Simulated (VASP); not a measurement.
# YVO4 (Wakefieldite-(Y)): what each functional gives, and what it costs, part 2 of 5

Which functional reproduces the measured band gap of YVO4 (Wakefieldite-(Y)), and what does it cost? The start is a cell from a database of measured crystal structures.

VASP 6.6.1, plane waves and PAW; the level of theory is named at each step.

So far, least gap on mesh and path (eV): step 2 (bands, level LDA) 2.83.

**3. Bands with PBEsol**

This step: PBEsol, spin-polarised from a ferromagnetic start; plane waves and PAW (Y_sv, V_sv, O) (VASP 6.6.1).

PBEsol restores the gradient expansion of exchange and is tuned for the cells of solids.

File INCAR:

```
SYSTEM = YVO4
PREC = Accurate
ENCUT = 520
EDIFF = 1E-06
NELM = 100
ISMEAR = 0
SIGMA = 0.02
LREAL = .FALSE.
ALGO = Normal
GGA = PS
NBANDS = 85
ISPIN = 2
MAGMOM = 0 0 2 2 0 0 0 0 0 0 0 0
LASPH = .TRUE.
LMAXMIX = 4
LORBIT = 11
LWAVE = .FALSE.
LCHARG = .FALSE.
KPAR = 2
NCORE = 4
```

File POSCAR:

```
YVO4
1.0
   -3.5591500000      3.5591500000      3.1446500000
    3.5591500000     -3.5591500000      3.1446500000
    3.5591500000      3.5591500000     -3.1446500000
Y V O
2 2 8
Direct
    0.7500000000      0.2500000000      0.5000000000
    0.0000000000      0.0000000000      0.0000000000
    0.5000000000      0.5000000000      0.0000000000
    0.2500000000      0.7500000000      0.5000000000
    0.5100000000      0.3258000000      0.1842000000
    0.0758000000      0.3916000000      0.3158000000
    0.1416000000      0.3258000000      0.8158000000
    0.0758000000      0.7600000000      0.6842000000
    0.2400000000      0.9242000000      0.3158000000
    0.6742000000      0.4900000000      0.8158000000
    0.6084000000      0.9242000000      0.6842000000
    0.6742000000      0.8584000000      0.1842000000
```

File KPOINTS:

```
Automatic mesh
0
Gamma
3 3 3
0 0 0
```

File KPOINTS_OPT:

```
Line mode
12
Line-mode
Reciprocal
  0.00000000   0.00000000   0.00000000 GAMMA
  0.00000000   0.00000000   0.50000000 X

  0.00000000   0.00000000   0.50000000 X
 -0.50000000   0.50000000   0.50000000 M

 -0.50000000   0.50000000   0.50000000 M
  0.00000000   0.00000000   0.00000000 GAMMA

  0.00000000   0.00000000   0.00000000 GAMMA
  0.44516056   0.44516056  -0.44516056 Z

  0.44516056   0.44516056  -0.44516056 Z
  0.25000000   0.25000000   0.25000000 P

  0.25000000   0.25000000   0.25000000 P
  0.00000000   0.50000000   0.00000000 N

  0.00000000   0.50000000   0.00000000 N
 -0.44516056   0.55483944   0.44516056 Z1

 -0.44516056   0.55483944   0.44516056 Z1
 -0.50000000   0.50000000   0.50000000 M

  0.00000000   0.00000000   0.50000000 X
  0.25000000   0.25000000   0.25000000 P
```

The projector-augmented-wave data sets are Y_sv, V_sv and O (PBE family, release 64).

Started as:

```console
> mpirun -np 8 vasp_std
```

The program printed:

```text
[banner, memory and clock lines left out]
running    8 mpi-ranks, on    1 nodes
 distrk:  each k-point on    4 cores,    2 groups
 distr:  one band on    4 cores,    1 groups

 POSCAR found type information on POSCAR Y V O
 POSCAR found :  3 types and      12 ions
 [... a notice as in an earlier step ...]

 LDA part: xc-table for (Slater+PW92), standard interpolation
 POSCAR, INCAR and KPOINTS ok, starting setup
 FFT: planning ... GRIDC
 FFT: planning ... GRID_SOFT
 FFT: planning ... GRID
 WAVECAR not read
 entering main loop
       N       E                     dE             d eps       ncg     rms          rms(c)
DAV:   1     0.936370208604E+03    0.93637E+03   -0.50431E+04  2048   0.116E+03
DAV:   2    -0.621554671402E+02   -0.99853E+03   -0.93499E+03  2196   0.359E+02
DAV:   3    -0.135114534641E+03   -0.72959E+02   -0.71821E+02  2448   0.105E+02
DAV:   4    -0.137548234155E+03   -0.24337E+01   -0.24084E+01  3048   0.146E+01
DAV:   5    -0.137598310892E+03   -0.50077E-01   -0.50062E-01  2361   0.184E+00    0.893E+01
DAV:   6    -0.123064715373E+03    0.14534E+02   -0.67352E+01  2430   0.630E+01    0.476E+01
DAV:   7    -0.117904326684E+03    0.51604E+01   -0.59931E+01  2242   0.636E+01    0.515E+01
DAV:   8    -0.112813227409E+03    0.50911E+01   -0.67244E+00  2489   0.142E+01    0.235E+01
DAV:   9    -0.111601458858E+03    0.12118E+01   -0.14397E+00  2410   0.115E+01    0.812E+00
DAV:  10    -0.111572423344E+03    0.29036E-01   -0.40980E-01  2289   0.318E+00    0.273E+00
DAV:  11    -0.111544364983E+03    0.28058E-01   -0.55507E-02  2363   0.119E+00    0.556E-01
DAV:  12    -0.111544261821E+03    0.10316E-03   -0.68964E-03  2307   0.353E-01    0.249E-01
DAV:  13    -0.111544432373E+03   -0.17055E-03   -0.47024E-04  2315   0.820E-02    0.140E-01
DAV:  14    -0.111544436256E+03   -0.38829E-05   -0.89777E-05  2352   0.546E-02    0.616E-02
DAV:  15    -0.111544433273E+03    0.29823E-05   -0.13342E-05  2608   0.206E-02    0.421E-02
DAV:  16    -0.111544440302E+03   -0.70284E-05   -0.25319E-05  2131   0.208E-02    0.244E-02
DAV:  17    -0.111544441007E+03   -0.70556E-06   -0.33844E-06  2235   0.828E-03
   1 F= -.11154444E+03 E0= -.11154444E+03  d E =-.112135E-18  mag=     0.0000
 Start KPOINTS_OPT (optional k-point list driver)
k-point batch [1-6\108]
       N       E                     dE             ncg
DAV:   1    -0.175901643237E+04   -0.38894E+04     2048
DAV:   2    -0.755121464897E+04   -0.57922E+04     2239
DAV:   3    -0.795893691078E+04   -0.40772E+03     2400
DAV:   4    -0.797436870015E+04   -0.15432E+02     3240
DAV:   5    -0.797469400914E+04   -0.32531E+00     2328
DAV:   6    -0.797469847278E+04   -0.44636E-02     2231
DAV:   7    -0.797469858093E+04   -0.10815E-03     2360
DAV:   8    -0.797469858492E+04   -0.39894E-05     1754
DAV:   9    -0.797469858511E+04   -0.19114E-06     1592
[...]
k-point batch [103-108\108]
       N       E                     dE             ncg
DAV:   1    -0.176573363503E+04   -0.15272E+05     2064
DAV:   2    -0.755764699081E+04   -0.57919E+04     2228
DAV:   3    -0.796679591660E+04   -0.40915E+03     2472
DAV:   4    -0.798265880771E+04   -0.15863E+02     3224
DAV:   5    -0.798293572162E+04   -0.27691E+00     2178
DAV:   6    -0.798293924947E+04   -0.35278E-02     2312
DAV:   7    -0.798293934000E+04   -0.90529E-04     2298
DAV:   8    -0.798293934315E+04   -0.31539E-05     1976
DAV:   9    -0.798293934329E+04   -0.13385E-06     1513
```

The job ended after 17 min (8 MPI ranks of AMD EPYC 7571, shared host; peak memory 2.5 GiB).

Parts of OUTCAR (step 3):

```text
 Found      6 irreducible k-points:

   NELECT =      96.0000    total number of electrons

 E-fermi :   1.3932

 spin component 1
 k-point     1 :       0.0000    0.0000    0.0000
  band No.  band energies     occupation
    ...
     44       0.8750      1.00000
     45       0.8750      1.00000
     46       0.8758      1.00000
     47       0.8758      1.00000
     48       1.2734      1.00000
     49       4.1647      0.00000
     50       4.8854      0.00000
     51       5.1089      0.00000
     52       5.1623      0.00000
     53       5.4717      0.00000
    ...

 k-point     2 :       0.3333    0.0000    0.0000
  band No.  band energies     occupation
    ...
     44       0.3378      1.00000
     45       0.6290      1.00000
     46       0.7269      1.00000
     47       1.0485      1.00000
     48       1.1945      1.00000
     49       4.6964      0.00000
     50       4.9748      0.00000
     51       5.0711      0.00000
     52       5.1239      0.00000
     53       5.9131      0.00000
    ...

 k-point     3 :       0.3333    0.3333    0.0000
  band No.  band energies     occupation
    ...
     44       0.2969      1.00000
     45       0.6221      1.00000
     46       0.6953      1.00000
     47       0.7365      1.00000
     48       1.0017      1.00000
     49       4.9870      0.00000
     50       5.0236      0.00000
     51       5.0253      0.00000
     52       5.1030      0.00000
     53       5.7384      0.00000
    ...

 k-point     4 :      -0.3333    0.3333    0.0000
  band No.  band energies     occupation
    ...
     44       0.4982      1.00000
     45       0.5721      1.00000
     46       0.6749      1.00000
     47       0.8870      1.00000
     48       1.0550      1.00000
     49       4.5953      0.00000
     50       4.9033      0.00000
     51       4.9537      0.00000
     52       5.2359      0.00000
     53       5.6762      0.00000
    ...

  Total       -0.5429936     -0.5429936     -1.8004628      0.0000000     -0.0000000      0.0000000
  in kB       -5.4598459     -5.4598459    -18.1038045      0.0000000     -0.0000000      0.0000000
  external PRESSURE =      -9.6744988 kB  Pullay stress =       0.0000000 kB

 POSITION                                       TOTAL-FORCE (eV/Angst)
 -----------------------------------------------------------------------------------
     -0.00000      3.55915      1.57232         0.000000     -0.000000     -0.000000
      0.00000      0.00000      0.00000         0.000000     -0.000000     -0.000000
      0.00000      0.00000      3.14465         0.000000     -0.000000     -0.000000
      3.55915     -0.00000      1.57232         0.000000     -0.000000     -0.000000
      0.00000      1.31119      2.04905         0.000000      0.150160     -0.112185
      2.24796      0.00000      0.47673        -0.150160     -0.000000     -0.112185
      3.55915      2.24796     -1.09560        -0.000000     -0.150160     -0.112185
      4.87034      0.00000      0.47673         0.150160     -0.000000     -0.112185
      3.55915     -1.31119      2.66792         0.000000     -0.150160      0.112185
      2.24796      3.55915      1.09560        -0.150160     -0.000000      0.112185
      3.55915      1.31119      2.66792         0.000000      0.150160      0.112185
      1.31119     -0.00000      4.24025         0.150160      0.000000      0.112185
 -----------------------------------------------------------------------------------
    total drift:                                0.000000      0.000000     -0.000000

  FREE ENERGIE OF THE ION-ELECTRON SYSTEM (eV)
  ---------------------------------------------------
  free  energy   TOTEN  =      -111.5444410074 eV

  energy  without entropy=     -111.5444410074  energy(sigma->0) =     -111.54444101

 total charge
# of ion       s       p       d       f       tot
--------------------------------------------------
    1        2.151   6.422   0.907   0.136   9.617
    2        2.151   6.422   0.907   0.136   9.617
    3        2.424   6.471   3.324   0.000  12.219
    4        2.424   6.471   3.324   0.000  12.219
    5        1.572   3.454   0.000   0.000   5.026
    6        1.572   3.454   0.000   0.000   5.026
    7        1.572   3.454   0.000   0.000   5.026
    8        1.572   3.454   0.000   0.000   5.026
    9        1.572   3.454   0.000   0.000   5.026
   10        1.572   3.454   0.000   0.000   5.026
   11        1.572   3.454   0.000   0.000   5.026
   12        1.572   3.454   0.000   0.000   5.026
--------------------------------------------------
tot         21.729  53.417   8.463   0.273  83.882

 magnetization (x)
# of ion       s       p       d       f       tot
--------------------------------------------------
    1        0.000   0.000   0.000   0.000   0.000
    2        0.000   0.000   0.000   0.000   0.000
    3        0.000   0.000   0.000   0.000   0.000
    4        0.000   0.000   0.000   0.000   0.000
    5        0.000  -0.000   0.000   0.000  -0.000
    6        0.000  -0.000   0.000   0.000  -0.000
    7        0.000  -0.000   0.000   0.000  -0.000
    8        0.000  -0.000   0.000   0.000  -0.000
    9        0.000  -0.000   0.000   0.000  -0.000
   10        0.000  -0.000   0.000   0.000  -0.000
   11        0.000  -0.000   0.000   0.000  -0.000
   12        0.000  -0.000   0.000   0.000  -0.000
--------------------------------------------------
tot          0.000  -0.000   0.000   0.000   0.000

[... 9 parts as in an earlier step ...]

[... 9 further parts left out ...]
```

The PAW data sets were made with PBE, which is usual practice but a small mismatch for other functionals.

This step gave:

* free energy (TOTEN): -111.5444 eV
* Fermi energy: 1.393 eV
* pressure: -0.9674 GPa
* least gap on mesh and path: 2.891 eV
* least direct gap on mesh and path: 2.891 eV

Both spin channels agree. Electronic bands along the path, in eV, zero at the valence-band top; v1 is the highest filled band, c1 the lowest empty one:

```
    point     v4     v3     v2     v1    c1    c2    c3    c4
        Γ  -0.40  -0.40  -0.40   0.00  2.89  3.61  3.84  3.89
        X  -0.78  -0.78  -0.36  -0.36  3.59  3.59  3.77  3.77
        M  -0.82  -0.82  -0.56  -0.56  3.65  3.65  3.95  3.95
        Γ  -0.40  -0.40  -0.40   0.00  2.89  3.61  3.84  3.89
        Z  -0.85  -0.85  -0.48  -0.48  3.65  3.68  3.87  3.99
        P  -0.87  -0.87  -0.32  -0.32  3.77  3.77  3.81  3.81
        N  -0.87  -0.77  -0.16  -0.15  3.66  3.76  3.77  3.80
       Z1  -0.85  -0.85  -0.48  -0.48  3.65  3.68  3.87  3.99
        M  -0.82  -0.82  -0.56  -0.56  3.65  3.65  3.95  3.95
jump to X  -0.78  -0.78  -0.36  -0.36  3.59  3.59  3.77  3.77
        P  -0.87  -0.87  -0.32  -0.32  3.77  3.77  3.81  3.81
```

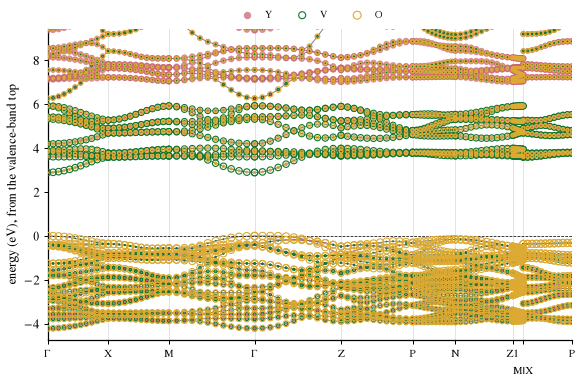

Electronic bands along the path; dots are coloured as in the legend, and their area grows with the weight.

Force by atom:

| atom | x (eV/Å) | y (eV/Å) | z (eV/Å) | size |
| --- | --- | --- | --- | --- |
| Y1 | 0.000 | 0.000 | 0.000 | 0.000 |
| Y2 | 0.000 | 0.000 | 0.000 | 0.000 |
| V3 | 0.000 | 0.000 | 0.000 | 0.000 |
| V4 | 0.000 | 0.000 | 0.000 | 0.000 |
| O5 | 0.000 | 0.150 | -0.112 | 0.187 |
| O6 | -0.150 | 0.000 | -0.112 | 0.187 |
| O7 | 0.000 | -0.150 | -0.112 | 0.187 |
| O8 | 0.150 | 0.000 | -0.112 | 0.187 |
| O9 | 0.000 | -0.150 | 0.112 | 0.187 |
| O10 | -0.150 | 0.000 | 0.112 | 0.187 |
| O11 | 0.000 | 0.150 | 0.112 | 0.187 |
| O12 | 0.150 | 0.000 | 0.112 | 0.187 |

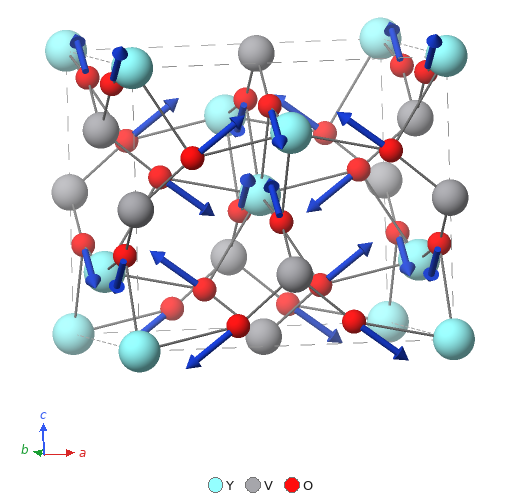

Force as arrows, the longest 0.187 eV/Å. Some periodic images of atoms are drawn too.

The gap is 2.89 eV, direct. Against LDA that is +0.06 eV; the cost is about the same. The direct gap lies -0.91 eV from the measured 3.80 eV.

**4. Bands with r2SCAN**

This step: r2SCAN, spin-polarised from a ferromagnetic start; plane waves and PAW (Y_sv, V_sv, O) (VASP 6.6.1).

r2SCAN adds the kinetic-energy density, costs more than a GGA and is run with LASPH.

Changes to INCAR since step 3:

```diff
@@ -9,3 +9,4 @@
 ALGO = Normal
-GGA = PS
+METAGGA = R2SCAN
+LASPH = .TRUE.
 NBANDS = 85
@@ -13,3 +14,2 @@
 MAGMOM = 0 0 2 2 0 0 0 0 0 0 0 0
-LASPH = .TRUE.
 LMAXMIX = 4
```

POSCAR is that of step 3.

KPOINTS is that of step 3.

KPOINTS_OPT is that of step 3.

Started as:

```console
> mpirun -np 8 vasp_std
```

The program printed:

```text
[banner, memory and clock lines left out]
running    8 mpi-ranks, on    1 nodes
[...]
[... a notice as in an earlier step ...]

 LDA part: xc-table for (None), standard interpolation
 POSCAR, INCAR and KPOINTS ok, starting setup
[...]
entering main loop
       N       E                     dE             d eps       ncg     rms          rms(c)
DAV:   1     0.894679511314E+03    0.89468E+03   -0.51388E+04  2048   0.119E+03
DAV:   2    -0.135051920292E+03   -0.10297E+04   -0.96549E+03  2196   0.369E+02
DAV:   3    -0.210721926736E+03   -0.75670E+02   -0.74445E+02  2472   0.107E+02
DAV:   4    -0.213586512764E+03   -0.28646E+01   -0.28152E+01  3104   0.152E+01
[...]
DAV:  16    -0.156278870069E+03   -0.85060E-05   -0.16463E-05  2168   0.188E-02    0.406E-02
DAV:  17    -0.156278871869E+03   -0.18001E-05   -0.44946E-06  2192   0.108E-02    0.615E-03
DAV:  18    -0.156278871926E+03   -0.56252E-07   -0.37497E-07  1280   0.291E-03
   1 F= -.15627887E+03 E0= -.15627887E+03  d E =-.637838-108  mag=    -0.0000
 Start KPOINTS_OPT (optional k-point list driver)
k-point batch [1-6\108]
       N       E                     dE             ncg
DAV:   1    -0.201967277282E+04   -0.41500E+04     2048
DAV:   2    -0.804793741784E+04   -0.60283E+04     2239
DAV:   3    -0.846631693892E+04   -0.41838E+03     2392
DAV:   4    -0.848214088053E+04   -0.15824E+02     3296
DAV:   5    -0.848247095511E+04   -0.33007E+00     2352
DAV:   6    -0.848247623953E+04   -0.52844E-02     2244
DAV:   7    -0.848247635843E+04   -0.11890E-03     2352
DAV:   8    -0.848247636293E+04   -0.44997E-05     1725
DAV:   9    -0.848247636315E+04   -0.22333E-06     1611
[...]
k-point batch [103-108\108]
       N       E                     dE             ncg
DAV:   1    -0.202784332820E+04   -0.15534E+05     2064
DAV:   2    -0.805393421192E+04   -0.60261E+04     2236
DAV:   3    -0.847415206490E+04   -0.42022E+03     2480
DAV:   4    -0.848951739734E+04   -0.15365E+02     3216
DAV:   5    -0.848977013724E+04   -0.25274E+00     2210
DAV:   6    -0.848977353340E+04   -0.33962E-02     2336
DAV:   7    -0.848977362270E+04   -0.89297E-04     2251
DAV:   8    -0.848977362589E+04   -0.31900E-05     1960
DAV:   9    -0.848977362603E+04   -0.14263E-06     1493
```

The job ended after 34 min (8 MPI ranks; peak memory 2.5 GiB; 4.4 h of CPU time).

Parts of OUTCAR (step 4):

```text
  Total        0.8896615      0.8896615      0.8557146      0.0000000      0.0000000      0.0000000
  in kB        8.9456208      8.9456208      8.6042818      0.0000000      0.0000000      0.0000000
  external PRESSURE =       8.8318411 kB  Pullay stress =       0.0000000 kB

 POSITION                                       TOTAL-FORCE (eV/Angst)
 -----------------------------------------------------------------------------------
     -0.00000      3.55915      1.57232         0.000000     -0.000000      0.000000
      0.00000      0.00000      0.00000         0.000000     -0.000000      0.000000
      0.00000      0.00000      3.14465         0.000000     -0.000000      0.000000
      3.55915     -0.00000      1.57232         0.000000     -0.000000      0.000000
      0.00000      1.31119      2.04905         0.000000      0.087248     -0.026939
      2.24796      0.00000      0.47673        -0.087248     -0.000000     -0.026939
      3.55915      2.24796     -1.09560        -0.000000     -0.087248     -0.026939
      4.87034      0.00000      0.47673         0.087248      0.000000     -0.026939
      3.55915     -1.31119      2.66792        -0.000000     -0.087248      0.026939
      2.24796      3.55915      1.09560        -0.087248     -0.000000      0.026939
      3.55915      1.31119      2.66792         0.000000      0.087248      0.026939
      1.31119     -0.00000      4.24025         0.087248      0.000000      0.026939
 -----------------------------------------------------------------------------------
    total drift:                                0.000000      0.000000     -0.000000

  FREE ENERGIE OF THE ION-ELECTRON SYSTEM (eV)
  ---------------------------------------------------
  free  energy   TOTEN  =      -156.2788719256 eV

  energy  without entropy=     -156.2788719256  energy(sigma->0) =     -156.27887193

 magnetization (x)
# of ion       s       p       d       f       tot
--------------------------------------------------
    1        0.000   0.000  -0.000  -0.000   0.000
    2        0.000   0.000  -0.000  -0.000   0.000
    3        0.000   0.000   0.000   0.000   0.000
    4        0.000   0.000   0.000   0.000   0.000
    5       -0.000  -0.000   0.000   0.000  -0.000
    6       -0.000  -0.000   0.000   0.000  -0.000
    7       -0.000  -0.000   0.000   0.000  -0.000
    8       -0.000  -0.000   0.000   0.000  -0.000
    9       -0.000  -0.000   0.000   0.000  -0.000
   10       -0.000  -0.000   0.000   0.000  -0.000
   11       -0.000  -0.000   0.000   0.000  -0.000
   12       -0.000  -0.000   0.000   0.000  -0.000
--------------------------------------------------
tot          0.000  -0.000   0.000  -0.000   0.000

[... 2 parts as in an earlier step ...]

[... 1 further part left out ...]
[key lines of the parts left out:]
E-fermi :   1.3109
```

Both spin channels agree. Electronic bands along the path, in eV, zero at the valence-band top; v1 is the highest filled band, c1 the lowest empty one:

```csv
point,v4,v3,v2,v1,c1,c2,c3,c4
Γ,-0.39,-0.39,-0.39,0.00,3.32,4.04,4.24,4.26
X,-0.78,-0.78,-0.37,-0.37,4.01,4.01,4.15,4.15
M,-0.81,-0.81,-0.56,-0.56,4.07,4.07,4.31,4.31
Γ,-0.39,-0.39,-0.39,0.00,3.32,4.04,4.24,4.26
Z,-0.85,-0.84,-0.48,-0.48,4.07,4.09,4.24,4.35
P,-0.86,-0.86,-0.32,-0.32,4.17,4.17,4.18,4.18
N,-0.85,-0.76,-0.16,-0.14,4.04,4.17,4.17,4.18
Z1,-0.85,-0.84,-0.48,-0.48,4.07,4.09,4.24,4.35
M,-0.81,-0.81,-0.56,-0.56,4.07,4.07,4.31,4.31
jump to X,-0.78,-0.78,-0.37,-0.37,4.01,4.01,4.15,4.15
P,-0.86,-0.86,-0.32,-0.32,4.17,4.17,4.18,4.18
```

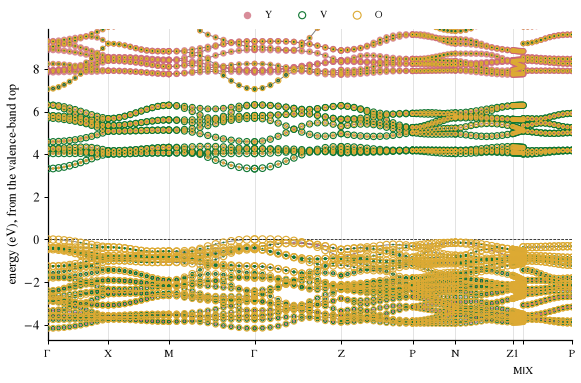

Electronic bands along the path; dots are coloured as in the legend, and their area grows with the weight.

The gap is 3.32 eV, direct. Against LDA that is +0.49 eV; this run took 2.1 times the core time. The direct gap lies -0.48 eV from the measured 3.80 eV.

(Continued in part 3 of 5.)

[Lines on the potential files, build, host, timing and source positions are cut from VASP's logs without a mark.]

[Logs are printed without paths, hosts, clocks, repeated set-up lines and the standing remarks that a program may print on its own settings, such as how far it seeks lower states.]

[Hosts, paths, dates, database ids (printed as entryN), source tags and the programs' standing remarks are cut or masked in the printed files.]

[A measured line is paired with the nearest computed mode of its activity, which favours agreement.]

[In band tables of VASP the shares of atoms and orbitals are scaled to a sum of 1 inside the atoms' spheres.]
